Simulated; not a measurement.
# Pt32Te31S: geometry relaxation (part 1 of 5)

- system: Pt32Te31S (defect cell, 64 atoms in the cell)
- method: DFT PBE, scalar-relativistic, plane waves, PAW, spin-polarised

The structure derives from an entry of the Crystallography Open Database.

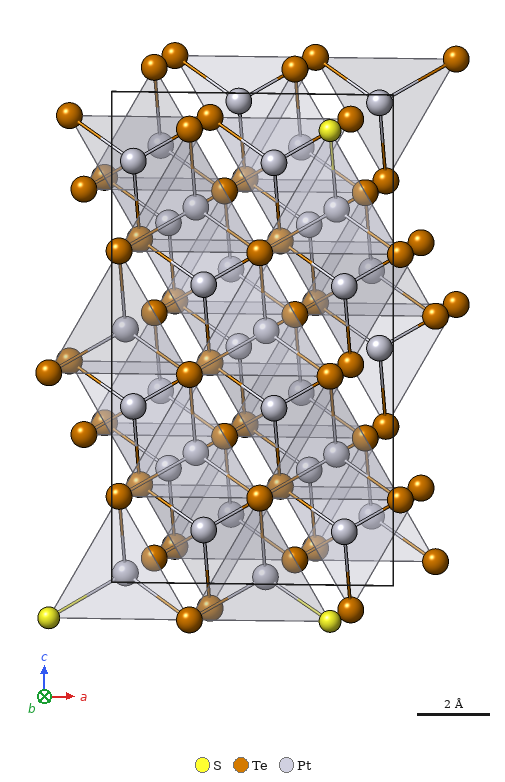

**Figure 1.** The structure as given in the input (polyhedral view of the cell of the calculation, along the b axis; polyhedra are completed across the faces of the cell). An atom can appear more than once, as a periodic image.

### Results in brief

```tsv
quantity	value
outcome	converged
electrons treated	1078
free energy	−618038.4428 eV
Fermi energy	14.366 eV
net moment of the cell	0.00 μB
integrated absolute moment	0.00 μB
final volume	1449.67 Å³
largest force (length of the vector) at the end	0.031 eV/Å
hardware	8 threads of Intel Xeon (Sapphire Rapids), 32 GiB of memory available, shared host
wall time	4.8 min (CPU time 36 min)
peak memory	10 GiB
```

### Notes

Notes on the run: some starting moments were not kept. Spin–orbit coupling is left out, which matters for Pt.

### Input file
```yaml
crystal:
  lattice:
    - [3.963132, 6.864345, 0.0]
    - [0.0, -2.288115, -13.322067]
    - [-11.889397, 6.864346, 0.0]
  atoms:
    - { symbol: S, position: [0.7757310957, 0.1055995091, 0.9259090564], spin: 0.5 }
    - { symbol: Te, position: [0.27575, 0.103, 0.92525] }
    - { symbol: Te, position: [0.52575, 0.103, 0.67525] }
    - { symbol: Te, position: [0.40075, 0.603, 0.80025] }
    - { symbol: Te, position: [0.02575, 0.103, 0.67525] }
    - { symbol: Te, position: [0.90075, 0.603, 0.80025] }
    - { symbol: Te, position: [0.27575, 0.103, 0.42525] }
    - { symbol: Te, position: [0.15075, 0.603, 0.55025] }
    - { symbol: Te, position: [0.77575, 0.103, 0.42525] }
    - { symbol: Te, position: [0.65075, 0.603, 0.55025] }
    - { symbol: Te, position: [0.02575, 0.103, 0.17525] }
    - { symbol: Te, position: [0.90075, 0.603, 0.30025] }
    - { symbol: Te, position: [0.52575, 0.103, 0.17525] }
    - { symbol: Te, position: [0.40075, 0.603, 0.30025] }
    - { symbol: Te, position: [0.65075, 0.603, 0.05025] }
    - { symbol: Te, position: [0.15075, 0.603, 0.05025] }
    - { symbol: Te, position: [0.84925, 0.397, 0.94975] }
    - { symbol: Te, position: [0.34925, 0.397, 0.94975] }
    - { symbol: Te, position: [0.59925, 0.397, 0.69975] }
    - { symbol: Te, position: [0.47425, 0.897, 0.82475] }
    - { symbol: Te, position: [0.09925, 0.397, 0.69975] }
    - { symbol: Te, position: [0.97425, 0.897, 0.82475] }
    - { symbol: Te, position: [0.34925, 0.397, 0.44975] }
    - { symbol: Te, position: [0.22425, 0.897, 0.57475] }
    - { symbol: Te, position: [0.84925, 0.397, 0.44975] }
    - { symbol: Te, position: [0.72425, 0.897, 0.57475] }
    - { symbol: Te, position: [0.09925, 0.397, 0.19975] }
    - { symbol: Te, position: [0.97425, 0.897, 0.32475] }
    - { symbol: Te, position: [0.59925, 0.397, 0.19975] }
    - { symbol: Te, position: [0.47425, 0.897, 0.32475] }
    - { symbol: Te, position: [0.72425, 0.897, 0.07475] }
    - { symbol: Te, position: [0.22425, 0.897, 0.07475] }
    - { symbol: Pt, position: [0.673625, 0.694499, 0.891208] }
    - { symbol: Pt, position: [0.173625, 0.694499, 0.891208] }
    - { symbol: Pt, position: [0.423625, 0.694499, 0.641208] }
    - { symbol: Pt, position: [0.298625, 0.194499, 0.766208] }
    - { symbol: Pt, position: [0.923625, 0.694499, 0.641208] }
    - { symbol: Pt, position: [0.7990708616, 0.1929687606, 0.765633254], spin: 0.5 }
    - { symbol: Pt, position: [0.173625, 0.694499, 0.391208] }
    - { symbol: Pt, position: [0.048625, 0.194499, 0.516208] }
    - { symbol: Pt, position: [0.673625, 0.694499, 0.391208] }
    - { symbol: Pt, position: [0.548625, 0.194499, 0.516208] }
    - { symbol: Pt, position: [0.923625, 0.694499, 0.141208] }
    - { symbol: Pt, position: [0.798625, 0.194499, 0.266208] }
    - { symbol: Pt, position: [0.423625, 0.694499, 0.141208] }
    - { symbol: Pt, position: [0.298625, 0.194499, 0.266208] }
    - { symbol: Pt, position: [0.5461113582, 0.1936801515, 0.0147692027], spin: 0.5 }
    - { symbol: Pt, position: [0.0484776122, 0.1918689531, 0.019209763], spin: 0.5 }
    - { symbol: Pt, position: [0.951375, 0.805501, 0.983792] }
    - { symbol: Pt, position: [0.451375, 0.805501, 0.983792] }
    - { symbol: Pt, position: [0.701375, 0.805501, 0.733792] }
    - { symbol: Pt, position: [0.576375, 0.305501, 0.858792] }
    - { symbol: Pt, position: [0.201375, 0.805501, 0.733792] }
    - { symbol: Pt, position: [0.076375, 0.305501, 0.858792] }
    - { symbol: Pt, position: [0.451375, 0.805501, 0.483792] }
    - { symbol: Pt, position: [0.326375, 0.305501, 0.608792] }
    - { symbol: Pt, position: [0.951375, 0.805501, 0.483792] }
    - { symbol: Pt, position: [0.826375, 0.305501, 0.608792] }
    - { symbol: Pt, position: [0.201375, 0.805501, 0.233792] }
    - { symbol: Pt, position: [0.076375, 0.305501, 0.358792] }
    - { symbol: Pt, position: [0.701375, 0.805501, 0.233792] }
    - { symbol: Pt, position: [0.576375, 0.305501, 0.358792] }
    - { symbol: Pt, position: [0.826375, 0.305501, 0.108792] }
    - { symbol: Pt, position: [0.326375, 0.305501, 0.108792] }
magnetization:
  spin_polarized: true
basis:
  ecutwfc: 420
  fft_grid_basis: typed
kpoints:
  mp_grid: { grid: [2, 1, 1] }
hamiltonian:
  xc: pbe
  pseudopotentials: { kind: paw }
scf:
  occupations: { method: gaussian, width: 0.05 }
output:
  forces: true
  stress: false
  eigenvalues: false
  bader: false
  write_density: false
  volumetric_format: npy
  populations: true
relax:
  adjacent_minimum: "off"
  max_steps: 30
  f_tol: 0.05
```

Command:
```bash
dft run input.yaml --threads 8 --pin off --max-ram 16384MiB --backend cpu --events-out ev --progress --plain --runs-dir out
```

### The program's output
```
settings of this run that can trade accuracy for cost: output.eigenvalues: false. Do not mix this run's numbers with those of runs without the same settings; the input reference describes each key
Engine: dft, x86_64-unknown-linux-gnu
Pseudopotentials: kind: paw
Pseudopotential: S, paw, valence charge 6, recommended cutoff 420 eV (normal), S.paw
Pseudopotential: Te, paw, valence charge 16, recommended cutoff 420 eV (normal), Te.paw
Pseudopotential: Pt, paw, valence charge 18, recommended cutoff 420 eV (normal), Pt.paw
Functional definition: PBE
  parameter kappa = 0.804
  parameter beta = 0.06672455060314922
  exchange = pbe_x(kappa = kappa, mu = beta*pi^2/3)
  correlation = pbe_c(beta = beta)
Crystal: 64 atoms, lattice volume = 1449.670 Å³
Basis set: ecut = 420 eV, 28355 PW (Γ), exchange–correlation on 108×192×192 points (8 copies of the dense FFT grid, shifted against one another)
Bands: 648, of which v1, the nominal top of the filled ones, is band 539 counted from 1 (538 counted from 0)
Symmetry: 1 space group operations
Space group: P1 (ITA 1), of the structure as read, at distance tolerance 1.1e-4 Å
Magnetic group: BNS 1.1 (UNI 1), of the structure as read, at distance tolerance 1.1e-4 Å
k-points: 2
Non-local potential: S, projectors of the file, l = 0: 2, l = 1: 2, l = 2: 2
Non-local potential: Te, projectors of the file, l = 0: 2, l = 1: 2, l = 2: 2, l = 3: 2
Non-local potential: Pt, projectors of the file, l = 0: 3, l = 1: 2, l = 2: 2, l = 3: 1
PAW form: soft (Blöchl's): semilocal exchange-correlation on the pseudo side does not see the compensation charge
PAW one-centre angular grid: S, 110 points (default); XC on 64 Gauss nodes
PAW one-centre angular grid: Te, 590 points (default); XC on 64 Gauss nodes
PAW one-centre angular grid: Pt, 590 points (default); XC on 64 Gauss nodes
Initial density: superposition of atomic densities (chi_scale 0.1, normalization cell, long waves kept (reshape's long-wave potential 0.17 eV rms))
Starting moments: Σ|m| = 2 μB on 4 of 64 sites
Initial wavefunctions: pseudopotential atomic-orbital guess
Functional: x = pbe(κ = 0.804, μ = 0.2195149727645171), c = pbe(β = 0.06672455060314922)
SCF iter   1: F=—  HF=-618045.659889 eV  |F-HF|=—  |Δ(HF+E_count)|=         —  Δρ=2.89e-2 (↑2.89e-2 ↓2.79e-2)  dr2=3.88e1  dr2_m=1.14e-1  M=0.516 μB ∫|m|=1.099 μB  β_m=0.30  ethr=3.10e-3  ⟨swp⟩=6.0  Hψ=9483  notcnv=0  defer=23
Mixer restart at iter 1: flushing history
preconditioner: auto → Kerker (q_TF=auto, 2.597 Å⁻¹)  [metal: Δε(μ)=0.011 eV  Ē_g=8.629 eV  σ=0.050 eV  W_gap=0.12  n_scr=426 (ndim 8)  ℏωp=22.1 eV  f_vac=0.010  D(μ)=31.64/eV (n_scr^D=192)]
spin=Collinear: Kerker preconditioning applied to the charge; magnetization (m = ρ↑ − ρ↓) channel mixes plain (no charge-response kernel on spin).
SCF iter   2: F=—  HF=-618040.629410 eV  |F-HF|=—  |Δ(HF+E_count)|=    5.03e0  Δρ=1.89e-2 (↑1.89e-2 ↓1.80e-2)  dr2=1.65e1  dr2_m=7.24e-2  M=0.388 μB ∫|m|=0.947 μB  β_m=0.52  ethr=3.10e-3  ⟨swp⟩=2.0  Hψ=3022  notcnv=0  defer=354
SCF iter   3: F=—  HF=-618038.130468 eV  |F-HF|=—  |Δ(HF+E_count)|=    2.50e0  Δρ=5.62e-3 (↑5.62e-3 ↓5.42e-3)  dr2=4.04e0  dr2_m=1.66e-2  M=0.217 μB ∫|m|=0.563 μB  β_m=0.76  ethr=1.53e-3  ⟨swp⟩=2.0  Hψ=3494  notcnv=0  defer=388
SCF iter   4: F=—  HF=-618037.739920 eV  |F-HF|=—  |Δ(HF+E_count)|=   3.91e-1  Δρ=1.58e-3 (↑1.58e-3 ↓1.58e-3)  dr2=4.42e-1  dr2_m=1.04e-3  M=0.083 μB ∫|m|=0.198 μB  β_m=0.78  ethr=3.74e-4  ⟨swp⟩=2.0  Hψ=3024  notcnv=0  defer=388
SCF iter   5: F=—  HF=-618037.695943 eV  |F-HF|=—  |Δ(HF+E_count)|=   4.40e-2  Δρ=7.83e-4 (↑7.39e-4 ↓7.83e-4)  dr2=1.29e-1  dr2_m=1.22e-4  M=0.033 μB ∫|m|=0.082 μB  β_m=0.87  ethr=4.10e-5  ⟨swp⟩=2.5  Hψ=3898  notcnv=0  defer=388
SCF iter   6: F=—  HF=-618037.686288 eV  |F-HF|=—  |Δ(HF+E_count)|=         —  Δρ=3.89e-4 (↑3.89e-4 ↓3.87e-4)  dr2=2.23e-2  dr2_m=2.54e-5  M=0.006 μB ∫|m|=0.015 μB  β_m=0.87  ethr=1.20e-5  ⟨swp⟩=2.0  Hψ=3610  notcnv=0  defer=388
SCF iter   7: F=—  HF=-618037.684826 eV  |F-HF|=—  |Δ(HF+E_count)|=   1.46e-3  Δρ=1.63e-4 (↑1.57e-4 ↓1.63e-4)  dr2=4.90e-3  dr2_m=4.60e-6  M=0.001 μB ∫|m|=0.004 μB  β_m=0.94  ethr=2.07e-6  ⟨swp⟩=2.0  Hψ=3594  notcnv=0  defer=388
SCF iter   8: F=—  HF=-618037.685812 eV  |F-HF|=—  |Δ(HF+E_count)|=   9.86e-4  Δρ=9.97e-5 (↑9.58e-5 ↓9.97e-5)  dr2=2.52e-3  dr2_m=1.51e-6  M=-0.000 μB ∫|m|=0.003 μB  β_m=0.95  ethr=4.55e-7  ⟨swp⟩=2.0  Hψ=3612  notcnv=0  defer=388
SCF iter   9: F=—  HF=-618037.685743 eV  |F-HF|=—  |Δ(HF+E_count)|=   6.87e-5  Δρ=5.13e-5 (↑4.88e-5 ↓5.13e-5)  dr2=8.30e-4  dr2_m=6.25e-7  M=-0.001 μB ∫|m|=0.003 μB  β_m=0.98  ethr=2.34e-7  ⟨swp⟩=2.0  Hψ=3594  notcnv=0  defer=388
SCF iter  10: F=—  HF=-618037.685669 eV  |F-HF|=—  |Δ(HF+E_count)|=   7.39e-5  Δρ=3.27e-5 (↑3.27e-5 ↓3.22e-5)  dr2=1.51e-4  dr2_m=1.02e-8  M=-0.000 μB ∫|m|=0.001 μB  β_m=0.92  ethr=7.70e-8  ⟨swp⟩=2.0  Hψ=3616  notcnv=0  defer=388
SCF iter  11: F=—  HF=-618037.685707 eV  |F-HF|=—  |Δ(HF+E_count)|=   3.78e-5  Δρ=1.69e-5 (↑1.69e-5 ↓1.68e-5)  dr2=5.32e-5  dr2_m=1.66e-9  M=-0.000 μB ∫|m|=0.000 μB  β_m=0.96  ethr=1.40e-8  ⟨swp⟩=2.0  Hψ=3606  notcnv=0  defer=388
SCF iter  12: F=-618037.685700 eV  HF=-618037.685711 eV  |F-HF|=1.08e-5  |Δ(HF+E_count)|=   3.88e-6  Δρ=9.89e-6 (↑9.77e-6 ↓9.89e-6)  dr2=1.59e-5  dr2_m=1.28e-9  M=-0.000 μB ∫|m|=0.000 μB  ethr=4.94e-9  ⟨swp⟩=1.0  Hψ=6228  notcnv=0
WARN: the starting moments were not kept: the SCF closed with an absolute magnetisation of 2.8e-4 μB, where they sum to 2 μB in size (4 sites). That is at most 0.1 of that sum. Measured as dr2_m measures the in/out step, that magnetisation stands 6.3e-10 eV from none, at or under the dr2_threshold of 6.3e-5 eV: it is no larger than a step whose dr2_m would equal this threshold. The system may hold no moment; this SCF shows only that its start led to no more than that. To try another start: raise the starting moments (crystal.atoms[].spin, magnetization.per_species, magnetization.initial_magnetization, or on a non-collinear deck that types none of these the spinor_matrix: blocks that start its atoms; where the total moment is fixed, keep their sum and leave initial_magnetization as it is; typed ones take the place of any that the run laid by itself, positive ones on a crystal's lanthanoids without a Hubbard term where scf.initial_density.shell_occupations: [] is typed) or, if the notice of its spin-set hold's release reads "site moments contracting" or "site moments show no strong build", lengthen the hold (scf.mixing.spin_hold: { on: { confirm: 4 } }). Each may lead to a state that holds a moment. A second SCF, from the converged charge density, with the starting moments and any scf.initial_density.shell_occupations laid on it anew, would have followed, and was not run: the deck does not ask for one (magnetization.retry_lost_moments is false, the default). To let it run, set magnetization.retry_lost_moments: true and run the deck again, where that key's refused combinations let it; where memory then withholds it, that run's warning says so.
SCF 1 converged in 12 iterations: F = -618037.685700 eV  dr2 = 1.59e-5
  greatest PAW one-centre occupation: 1.000 electrons in one spin orbital (limit 2), on the Pt atom at site 63 (counted from 0), in its partial waves of l = 0
relax step   1: F+E_penalty+E_count = -618037.68570007 eV  Δ(F+E_penalty+E_count) = +0.000e0 eV  max|allowed force component| = 1.571e0 eV/Å  Δτ_max = 0.0000 Å  (12 SCF iters, dr2 threshold 6.25e-5 eV, accepted)
Initial density: handed on by an earlier stage of this run
Starting moments: Σ|m| = 2 μB on 4 of 64 sites; this step starts from the density that it was given
Initial wavefunctions: those handed on with the density
iter 1 solved again at ethr=7.26e-5 eV; its pass at ethr=3.10e-3 eV (dr2=7.82e-1 eV) is discarded
SCF iter   1: F=—  HF=-618038.169519 eV  |F-HF|=—  |Δ(HF+E_count)|=         —  Δρ=5.35e-3 (↑5.35e-3 ↓5.30e-3)  dr2=7.74e-1  dr2_m=2.15e-2  M=-0.009 μB ∫|m|=0.077 μB  β_m=0.30  ethr=7.26e-5  ⟨swp⟩=1.0  Hψ=8862  notcnv=0  defer=388
preconditioner: auto → Kerker (q_TF=auto, 2.597 Å⁻¹)  [metal: Δε(μ)=0.011 eV  Ē_g=8.573 eV  σ=0.050 eV  W_gap=0.12  n_scr=426 (ndim 8)  ℏωp=22.1 eV  f_vac=0.013  D(μ)=34.25/eV (n_scr^D=224)]
spin=Collinear: Kerker preconditioning applied to the charge; magnetization (m = ρ↑ − ρ↓) channel mixes plain (no charge-response kernel on spin).
SCF iter   2: F=—  HF=-618038.150140 eV  |F-HF|=—  |Δ(HF+E_count)|=   1.94e-2  Δρ=3.90e-3 (↑3.90e-3 ↓3.86e-3)  dr2=4.60e-1  dr2_m=1.12e-2  M=-0.008 μB ∫|m|=0.061 μB  β_m=0.65  ethr=7.18e-5  ⟨swp⟩=1.0  Hψ=2592  notcnv=0  defer=388
SCF iter   3: F=—  HF=-618038.125403 eV  |F-HF|=—  |Δ(HF+E_count)|=   2.47e-2  Δρ=3.43e-4 (↑3.39e-4 ↓3.43e-4)  dr2=3.76e-2  dr2_m=2.10e-5  M=-0.002 μB ∫|m|=0.015 μB  β_m=0.70  ethr=4.26e-5  ⟨swp⟩=2.0  Hψ=3763  notcnv=0  defer=388
SCF iter   4: F=—  HF=-618038.125659 eV  |F-HF|=—  |Δ(HF+E_count)|=   2.55e-4  Δρ=2.42e-4 (↑2.42e-4 ↓2.37e-4)  dr2=9.98e-3  dr2_m=2.48e-5  M=-0.000 μB ∫|m|=0.006 μB  β_m=0.85  ethr=3.49e-6  ⟨swp⟩=1.0  Hψ=2592  notcnv=0  defer=388
SCF iter   5: F=—  HF=-618038.125823 eV  |F-HF|=—  |Δ(HF+E_count)|=   1.65e-4  Δρ=9.62e-5 (↑9.62e-5 ↓9.60e-5)  dr2=1.46e-3  dr2_m=3.37e-7  M=0.000 μB ∫|m|=0.002 μB  β_m=0.84  ethr=9.26e-7  ⟨swp⟩=2.0  Hψ=3615  notcnv=0  defer=388
SCF iter   6: F=—  HF=-618038.125894 eV  |F-HF|=—  |Δ(HF+E_count)|=   7.07e-5  Δρ=4.77e-5 (↑4.77e-5 ↓4.74e-5)  dr2=3.16e-4  dr2_m=1.27e-7  M=0.000 μB ∫|m|=0.001 μB  β_m=0.89  ethr=1.36e-7  ⟨swp⟩=2.0  Hψ=3602  notcnv=0  defer=388
SCF iter   7: F=—  HF=-618038.125979 eV  |F-HF|=—  |Δ(HF+E_count)|=   8.52e-5  Δρ=2.30e-5 (↑2.30e-5 ↓2.30e-5)  dr2=9.36e-5  dr2_m=2.11e-9  M=0.000 μB ∫|m|=0.000 μB  β_m=0.95  ethr=2.93e-8  ⟨swp⟩=2.0  Hψ=3618  notcnv=0  defer=388
SCF iter   8: F=-618038.125920 eV  HF=-618038.125983 eV  |F-HF|=6.32e-5  |Δ(HF+E_count)|=   4.21e-6  Δρ=2.02e-5 (↑2.02e-5 ↓2.02e-5)  dr2=7.24e-5  dr2_m=4.75e-10  M=0.000 μB ∫|m|=0.000 μB  ethr=8.68e-9  ⟨swp⟩=1.0  Hψ=6226  notcnv=0
the starting moments were not kept: the SCF closed with an absolute magnetisation of 6.8e-5 μB, where they sum to 2 μB in size (4 sites). That is at most 0.1 of that sum. Measured as dr2_m measures the in/out step, that magnetisation stands 2.8e-11 eV from none, at or under the dr2_threshold of 1.0e-4 eV: it is no larger than a step whose dr2_m would equal this threshold.
SCF 2 converged in 8 iterations: F = -618038.125920 eV  dr2 = 7.24e-5
[... from here on the iterations of each SCF are left out, up to the last one ...]
relax step   2: F+E_penalty+E_count = -618038.12592018 eV  Δ(F+E_penalty+E_count) = -4.402e-1 eV  max|allowed force component| = 5.126e-1 eV/Å  Δτ_max = 0.1948 Å  (8 SCF iters, dr2 threshold 1.00e-4 eV, accepted)
preconditioner: auto → Kerker (q_TF=auto, 2.274 Å⁻¹)  [metal: Δε(μ)=0.024 eV  Ē_g=8.649 eV  σ=0.050 eV  W_gap=0.26  n_scr=278 (ndim 8)  ℏωp=22.1 eV  f_vac=0.017  D(μ)=31.14/eV (n_scr^D=182)]
spin=Collinear: Kerker preconditioning applied to the charge; magnetization (m = ρ↑ − ρ↓) channel mixes plain (no charge-response kernel on spin).
the starting moments were not kept: the SCF closed with an absolute magnetisation of 1.4e-5 μB, where they sum to 2 μB in size (4 sites). That is at most 0.1 of that sum. Measured as dr2_m measures the in/out step, that magnetisation stands 2.3e-12 eV from none, at or under the dr2_threshold of 1.6e-5 eV: it is no larger than a step whose dr2_m would equal this threshold.
SCF 3 converged in 9 iterations: F = -618038.386907 eV  dr2 = 5.56e-6
relax step   3: F+E_penalty+E_count = -618038.38690726 eV  Δ(F+E_penalty+E_count) = -2.610e-1 eV  max|allowed force component| = 2.346e-1 eV/Å  Δτ_max = 0.1215 Å  (9 SCF iters, dr2 threshold 1.64e-5 eV, accepted)
preconditioner: auto → Kerker (q_TF=auto, 2.274 Å⁻¹)  [metal: Δε(μ)=0.023 eV  Ē_g=8.639 eV  σ=0.050 eV  W_gap=0.25  n_scr=278 (ndim 8)  ℏωp=22.1 eV  f_vac=0.016  D(μ)=31.62/eV (n_scr^D=192)]
spin=Collinear: Kerker preconditioning applied to the charge; magnetization (m = ρ↑ − ρ↓) channel mixes plain (no charge-response kernel on spin).
the starting moments were not kept: the SCF closed with an absolute magnetisation of 9.9e-6 μB, where they sum to 2 μB in size (4 sites). That is at most 0.1 of that sum. Measured as dr2_m measures the in/out step, that magnetisation stands 6.7e-13 eV from none, at or under the dr2_threshold of 5.9e-6 eV: it is no larger than a step whose dr2_m would equal this threshold.
SCF 4 converged in 9 iterations: F = -618038.411489 eV  dr2 = 2.16e-6
```
